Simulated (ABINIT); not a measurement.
# The band structure of KCl

KCl (space group Pm3̄m, No. 221); a = 3.839 Å. The bands below were computed with LDA in ABINIT (a plane-wave cutoff of 871 eV). Dots are the computed points. Zero is the top of the valence band.

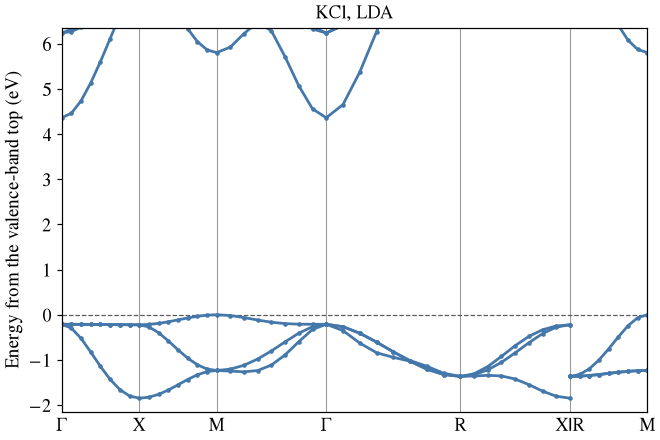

**Where on the path is the highest filled state?** At M.

**Where does the lowest empty state lie?** At Γ.

**Is the gap on this path direct, and how large is it?** Indirect, 4.36 eV; the smallest vertical gap is 4.58 eV.

Gaps from LDA tend to fall short of measured ones, often by a third or more. KCl normally takes another structure (Fm3̄m).

Measured cost of this study's runs, whether or not they are used above (ABINIT, LDA, KCl, 2 atoms, cutoff 32 Ha), all on 4 MPI ranks of Arm Neoverse V1, shared host:

| run | k-mesh | wall time |
| --- | --- | --- |
| SCF | 6×6×6 | 8.5 s |
| bands | – | 14 s |

Each time is that of one step. Some steps read the files of earlier runs, which need not all be listed here.
